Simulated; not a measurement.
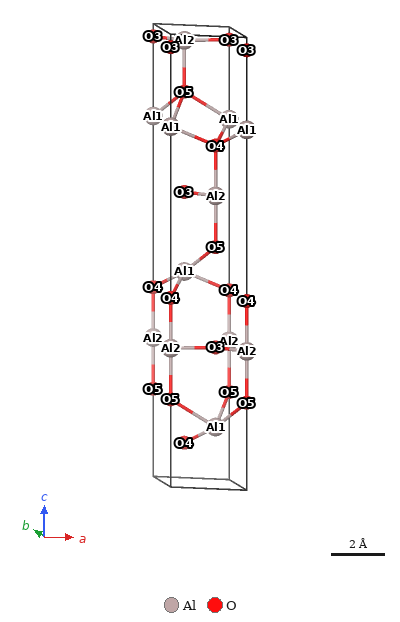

The structure as given in the input (ball-and-stick view of the cell 3 times as large as that of the calculation, set on its symmetry axes, seen slightly off an axis; atoms are numbered from 1 in the order of the input). An atom can appear more than once, as a periodic image.

## Single-point calculation of Al$_{2}$O$_{3}$

The run: single-point calculation of Al$_{2}$O$_{3}$ (5 atoms in the cell). Method and program: DFT PBEsol, scalar-relativistic, plane waves, PAW, PAW set soft_1, no spin polarisation.

The structure derives from a Materials Project entry. Figures and captions count atoms from 1; the log counts them from 0 in places.

**The input**
```yaml
crystal:
  lattice:
    - [1.507852395, 0.8705589861, 5.7732355065]
    - [-1.507852395, 0.8705589861, 5.7732355065]
    - [0.0, -1.7411179723, 5.7732355065]
  atoms:
    - { symbol: Al, position: [0.7960903664, 0.7960903664, 0.7960903664] }
    - { symbol: Al, position: [0.3067075237, 0.3067075237, 0.3067075237] }
    - { symbol: O, position: [0.9717980845, 0.9717980845, 0.9717980845] }
    - { symbol: O, position: [0.4178903625, 0.4178903625, 0.4178903625] }
    - { symbol: O, position: [0.1935424801, 0.1935424801, 0.1935424801] }
basis:
  ecutwfc: 420
kpoints:
  mp_grid: { grid: [9, 9, 9] }
hamiltonian:
  xc: pbesol
  pseudopotentials: { kind: paw, paw: { folder: soft_1 } }
scf:
  occupations: { method: gaussian, width: 0.05 }
output:
  forces: true
  stress: true
  eigenvalues: true
  write_density: true
  write_potential: true
  elf: true
  volumetric_format: npy
```

Launched with:
```bash
dft run input.yaml --threads 2 --pin off --max-ram 4096MiB --backend cpu --events-out ev --progress --plain --runs-dir out
```

**Log**
```
Warning: [file] the record states the generating functional pbe (its physics header spells it `PBE`), which answers neither for hamiltonian.xc's functional nor for the pbesol family's — results may be inconsistent (PPs are generated against a specific XC)
Warning: [file] the record states the generating functional pbe (its physics header spells it `PBE`), which answers neither for hamiltonian.xc's functional nor for the pbesol family's — results may be inconsistent (PPs are generated against a specific XC)
basis.fft_grid_basis auto: the FFT boxes are laid along the combinations [[1, -1, 0], [0, 1, 0], [0, -1, 1]] of the cell's own vectors, 3.016, 6.030 and 3.016 Å long. The dense box has 24×45×24 points. Along the cell's own vectors, as sized, it would have 45×45×45, 3.52 times as many. Of the 6 symmetry operations that the crystal satisfies within crystal.symmetry.tolerance (time reversal apart; of a slab, those that keep its plane) the dense box along the cell's own vectors carries 6, and the one as laid loses 4 of those. basis.fft_grid_basis: typed keeps the cell's own vectors: state it where this run's energies or levels are differenced outside the engine with another run's, or held beside a run that keeps those vectors. Those combinations have planes normal to reciprocal vector 3, as the cell's own vectors have. Each planar average written beside output.write_density, output.write_potential has a row for each plane of the box: 24. The volumetric files lie along those combinations, not along the cell's own vectors: a cube or XSF file states them, and fields.json those of NumPy files.
Engine: dft, aarch64-unknown-linux-gnu
Pseudopotentials: kind: paw
Pseudopotential: Al, paw, valence charge 3, recommended cutoff 420 eV (normal), [file]
Pseudopotential: O, paw, valence charge 6, recommended cutoff 420 eV (normal), [file]
Functional definition: PBEsol
  exchange = pbesol_x
  correlation = pbesol_c
Crystal: 5 atoms, lattice volume = 45.470 Å³
Basis set: ecut = 420 eV, 877 PW (Γ), FFT grids on a1−a2, a2, −a2+a3, exchange–correlation on 48×90×48 points (8 copies of the dense FFT grid, shifted against one another)
Bands: 17, of which v1, the nominal top of the filled ones, is band 12 counted from 1 (11 counted from 0)
Symmetry: 6 space group operations
Space group: R3m (ITA 160), of the structure as read, at distance tolerance 3.6e-5 Å
k-points: 85 of 729 (time reversal used)
Non-local potential: Al, projectors of the file, l = 0: 2, l = 1: 2, l = 2: 1
Non-local potential: O, projectors of the file, l = 0: 2, l = 1: 2, l = 2: 1
PAW form: soft (Blöchl's): semilocal exchange-correlation on the pseudo side does not see the compensation charge
PAW frozen core: Al, regenerated for the run's functional, and the local potential with it (the file was generated under x = pbe(κ = 0.804, μ = 0.2195149727645171), c = pbe(β = 0.06672455060314922))
PAW frozen core: O, regenerated for the run's functional, and the local potential with it (the file was generated under x = pbe(κ = 0.804, μ = 0.2195149727645171), c = pbe(β = 0.06672455060314922))
PAW one-centre angular grid: Al, 110 points (default); XC on 64 Gauss nodes
PAW one-centre angular grid: O, 110 points (default); XC on 64 Gauss nodes
Initial density: superposition of atomic densities (chi_scale 0.1, normalization cell, long waves kept (reshape's long-wave potential 0.07 eV rms))
Initial wavefunctions: pseudopotential atomic-orbital guess
Functional: x = pbesol(κ = 0.804, μ = 0.12345679012345678), c = pbesol(β = 0.046)
SCF iter   1: F=—  HF=-2740.516889 eV  |F-HF|=—  |Δ(HF+E_count)|=         —  Δρ=1.23e-1  dr2=6.85e0  ethr=3.10e-3  ⟨swp⟩=6.2  Hψ=7950  notcnv=0
preconditioner: auto → none  [insulator: Δε(μ)=5.252 eV  Ē_g=17.423 eV  σ=0.050 eV  W_gap=1.00  n_scr=10 (ndim 8)  ℏωp=27.0 eV  f_vac=0.000  D(μ)=0.00/eV (n_scr^D=0)  ε∞_Penn≈3.4]
SCF iter   2: F=—  HF=-2738.599342 eV  |F-HF|=—  |Δ(HF+E_count)|=    1.92e0  Δρ=3.36e-2  dr2=3.42e-1  ethr=3.10e-3  ⟨swp⟩=2.4  Hψ=3526  notcnv=0  defer=85
SCF iter   3: F=—  HF=-2738.527195 eV  |F-HF|=—  |Δ(HF+E_count)|=   7.21e-2  Δρ=1.24e-2  dr2=4.25e-2  ethr=1.43e-3  ⟨swp⟩=2.0  Hψ=1671  notcnv=0  defer=85
SCF iter   4: F=—  HF=-2738.522620 eV  |F-HF|=—  |Δ(HF+E_count)|=   4.57e-3  Δρ=1.19e-3  dr2=5.05e-4  ethr=1.77e-4  ⟨swp⟩=3.0  Hψ=2586  notcnv=0  defer=85
SCF iter   5: F=—  HF=-2738.522495 eV  |F-HF|=—  |Δ(HF+E_count)|=   1.25e-4  Δρ=3.36e-4  dr2=2.33e-5  ethr=2.10e-6  ⟨swp⟩=2.0  Hψ=2140  notcnv=0  defer=85
SCF iter   6: F=—  HF=-2738.522512 eV  |F-HF|=—  |Δ(HF+E_count)|=   1.64e-5  Δρ=7.20e-5  dr2=1.44e-6  ethr=9.70e-8  ⟨swp⟩=2.5  Hψ=2335  notcnv=0  defer=85
SCF iter   7: F=-2738.522511 eV  HF=-2738.522512 eV  |F-HF|=2.76e-8  |Δ(HF+E_count)|=   2.54e-7  Δρ=1.45e-5  dr2=4.87e-8  ethr=4.17e-10  ⟨swp⟩=13.3  Hψ=11789  notcnv=0
SCF 1 converged in 7 iterations: F = -2738.522511 eV  dr2 = 4.87e-8
  greatest PAW one-centre occupation: 0.862 electrons in one spin orbital (limit 2), on the O atom at site 2 (counted from 0), in its partial waves of l = 0
SCF converged after 7 iterations
Free energy (F): -2738.522511 eV
Harris-Foulkes:  -2738.522512 eV  (|F-HF|=2.76e-8)
Internal energy: -2738.522511 eV  (E = F + TS)
E sigma→0 (E₀):  -2738.522511 eV
Fermi energy:    9.500120 eV
--- Per-component energies (eV) ---
  E_band       = 13.828530
  E_kinetic    = 565.971826
  E_local      = -1026.176486  (includes V_loc(G=0)·N_el)
  E_nonlocal   = 177.148373
  E_hartree    = 386.471947
  E_xc         = -291.521300
  E_vxc        = -337.057371  (∫ρ·V_xc dr)
  E_paw        = -1386.122669  (= ΣΔE_a)
  E_vpaw       = -138.998834  (= ΣTr[D̂ρ^β])
  E_aug_tail   = 0.002380  (compensation charges beyond the density's cutoff)
  E_ewald      = -1164.440725
  E_core_change = 0.144142  (= ΣΔE_core)
  E_smearing   = -0.000000  (= −TS)
  E_closure    = 0.000000  (closes the sum)
  Σ components = -2738.522511   (vs F -2738.522511, Δ=0.00e0)
--- Forces (eV/Å), atoms counted from 1 ---
  atom   1  Al    -0.00000000    -0.00000000     4.00670715
  atom   2  Al     0.00000000     0.00000000    -1.99334434
  atom   3  O     -0.00000000    -0.00000000     0.78901380
  atom   4  O      0.00000000     0.00000000    -1.49727696
  atom   5  O      0.00000000     0.00000000    -1.30505467
  max |Σ_I F_I| component: 4.50e-5 eV/Å
--- Stress (GPa, compression-positive) ---
        2.087176       0.000000       0.000000
        0.000000       2.087176       0.000000
        0.000000       0.000000      -0.616237
  P = ⅓ Tr σ = 1.1860 GPa (11.860 kbar)
--- Band table (eV; the first three rows and the last of 85) ---
  k-point 0: bands = ["-12.3242", "-10.8044", "-8.6479", "2.2081", "3.3393", "3.6701", "3.6701", "4.7360", "4.7360", "7.4417", "7.4417", "7.6360", "11.3642", "14.8750", "15.6352", "19.8827", "19.8827"]
  k-point 1: bands = ["-12.1977", "-10.7466", "-8.5865", "2.0052", "2.9349", "3.5803", "3.7362", "4.6270", "4.6565", "6.9723", "7.3984", "7.5038", "12.0347", "15.2168", "15.9487", "19.0970", "19.7058"]
  k-point 2: bands = ["-11.8479", "-10.6025", "-8.4378", "1.3888", "2.2611", "3.3662", "3.4822", "4.4596", "4.5397", "6.2967", "7.1717", "7.2886", "13.1848", "15.6496", "16.5883", "18.1742", "19.3360"]
  k-point 84: bands = ["-12.0021", "-11.1306", "-8.3452", "1.5327", "3.1319", "3.5552", "4.0221", "4.7004", "5.1882", "6.2545", "7.3210", "7.3782", "12.9103", "14.2583", "15.8565", "19.1911", "19.8808"]
```

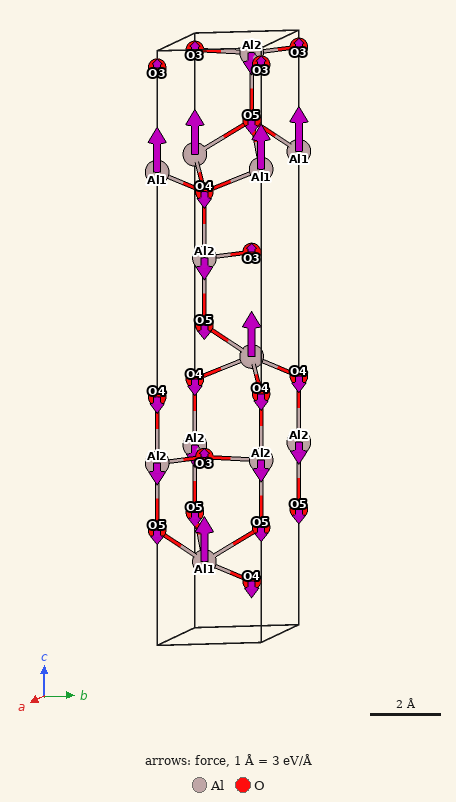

Forces on the atoms as pink arrows (ball-and-stick view of the cell 3 times as large as that of the calculation, set on its symmetry axes, seen slightly off an axis; atoms are numbered from 1 in the order of the input). The largest act on Al1 (4.01 eV/Å); Al2 (1.99 eV/Å); O4 (1.50 eV/Å); O5 (1.31 eV/Å). The geometry is not a stationary point of this energy.

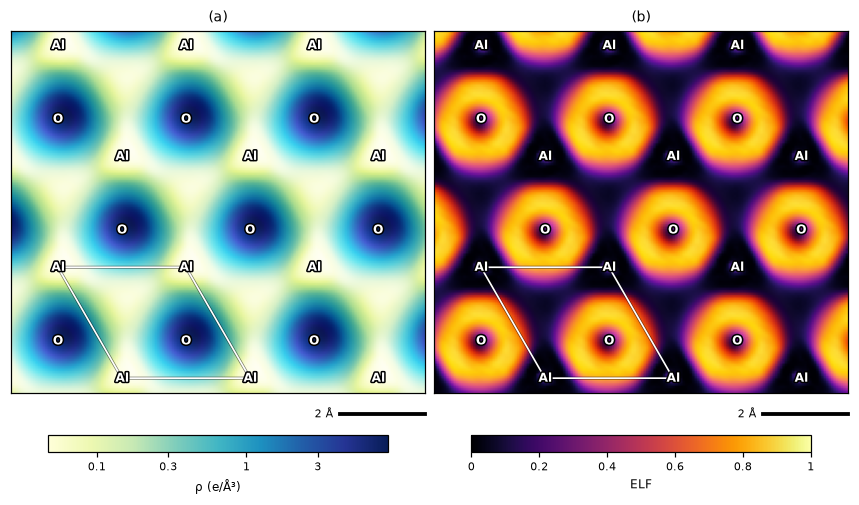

(a) valence charge density (pseudo); (b) ELF on the (001) plane of the conventional cell. Al–O (1.74 Å): ρ is about 0.79 e/Å³ halfway; the ELF is about 0.80 at the midpoint. Away from the nuclei the density in this plane falls to 0.07 e/Å³ at its lowest. The fields are those of the smooth PAW valence density.

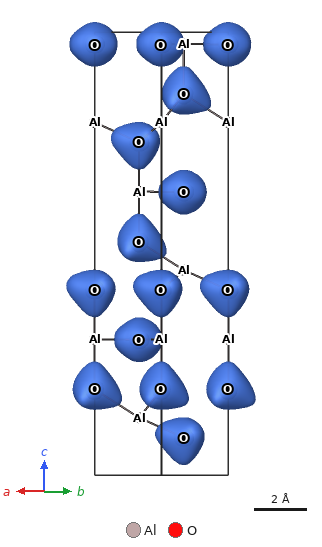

Isosurface of the ELF at 0.7 (blue), seen along [110]. Only the valence region is drawn (cores and ρ < 0.01 e/Å³ removed). Sticks mark near contacts. The outline is the cell set on symmetry axes. Values along the shortest contacts: Al–O (1.74 Å): the ELF is about 0.80 at the midpoint. Al–O (1.91 Å): the ELF is about 0.80 at the midpoint.

**Results in brief**

```csv
quantity,value
outcome,converged
space group (tolerance 0.01 Å),R3m (160)
electrons treated,24
free energy,−2738.5225 eV
Fermi energy,9.500 eV
gap on the k-point mesh,3.73 eV
pressure,1.19 GPa
largest force (length of the vector),4.007 eV/Å
hardware,"2 threads of Arm Neoverse N1, 98 GiB of memory available, shared host"
wall time,8.8 s (CPU time 17 s)
peak memory,0.35 GiB
```

**Remarks**

The program warns: the PAW datasets were made with another functional.
